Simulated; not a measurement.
# Optical response of BaS

BaS (space group Fm3̄m, No. 225), a = 6.388 Å. The run used PBE and spin–orbit coupling, for independent particles, on a mesh of 8 × 8 × 8 k-points, with Gaussian lines of 0.17 eV full width.

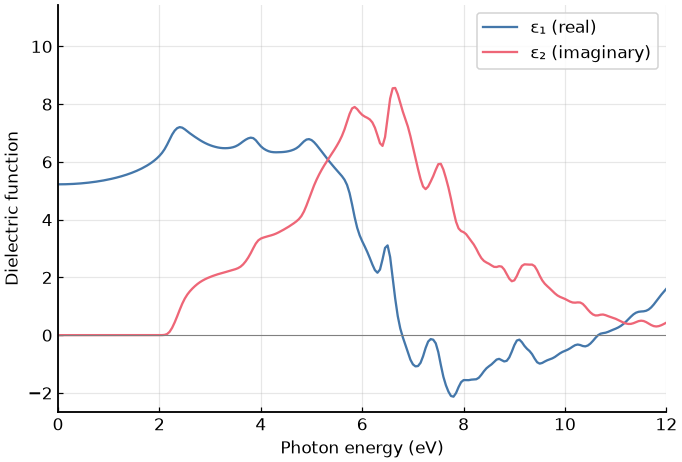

## Questions

1. What refractive index does the plot give for light well below the gap?
2. At which photon energy is ε₂ largest?

## Answers

1. √5.22 = 2.28.
2. At 6.7 eV.

Weak waves in the curves can still stem from the k-mesh. The attraction between electron and hole is left out; it would move strength to lower energies. Local fields are left out too. The gap of PBE is as a rule too small: direct transitions that show just above it here may need more energy in the real crystal.

Values given without a source come from calculations.

Cost of the run (SCF and optical response, PBE, spin-orbit, BaS, 2 atoms, k-mesh 6×6×6, cutoff 420 eV, dense mesh 8×8×8): 34 s of wall time on 4 threads of AMD EPYC 9R14 (Zen 4), shared host.
